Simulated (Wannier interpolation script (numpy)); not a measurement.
# The intrinsic spin Hall effect of Ag

Ag in the cubic space group Im3̄m; a = 3.311 Å. Bands with spin–orbit coupling from PBE in Quantum ESPRESSO were turned into Wannier functions on 6 × 6 × 6 k-points and interpolated to 132 × 132 × 132 for the sum, with Fermi occupations at 300 K. σ^z_xy is the flow along x of spin along z, driven by a field along y. Values are in (ħ/e) S/cm and double in the other common unit, ħ/2e. In this cubic crystal one number holds for every such set of perpendicular axes, up to the sign.

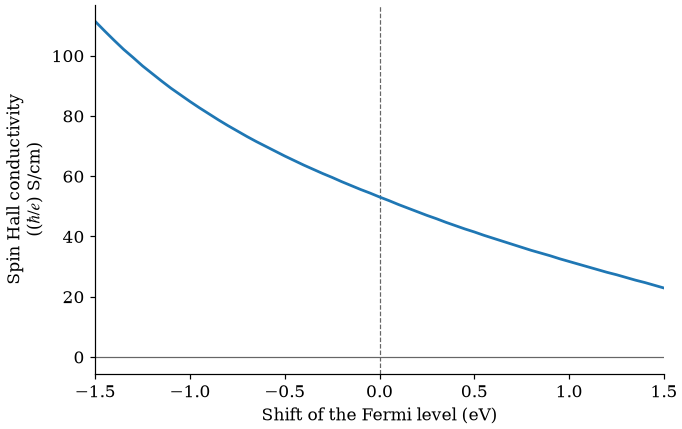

The spin Hall conductivity of the neutral crystal, at zero shift, is 53 (ħ/e) S/cm. Within 0.1 eV to either side it stays between 51 and 56 (ħ/e) S/cm. Over the range shown the sign stays the same. The curve lies farthest from zero at −1.50 eV, the edge of the range, with 111 (ħ/e) S/cm. The unnamed code, with its own potentials, gives 55 (ħ/e) S/cm for the same cell. The shift moves the filling alone; the bands stay those of the pure crystal. Impurity scattering (skew scattering, side jump) isn't included. Ag normally takes another structure (Fm3̄m).

The underlying crystal structure is not the ambient form of Ag, or its cell was measured under non-ambient conditions.

Values given without a source come from calculations.

Measured cost of this study's runs, whether or not they are used above (PBE, spin-orbit, Ag, 1 atom, cutoff 1142.9 eV), on shared hosts:

| program | run | k-mesh | hardware | wall time |
| --- | --- | --- | --- | --- |
| Quantum ESPRESSO's pw.x | SCF | 9×9×9 | 2 MPI ranks of Arm Neoverse V1 | 16 s |
| Quantum ESPRESSO's pw.x | states at fixed density | 6×6×6 | 2 MPI ranks of Arm Neoverse V1 | 2.2 min |
| Wannier interpolation script | sums over meshes up to 132×132×132 | 6×6×6 | 2 threads of Arm Neoverse V1 | 59 s |

Each time is that of one step. Some steps read the files of earlier runs, which need not all be listed here.
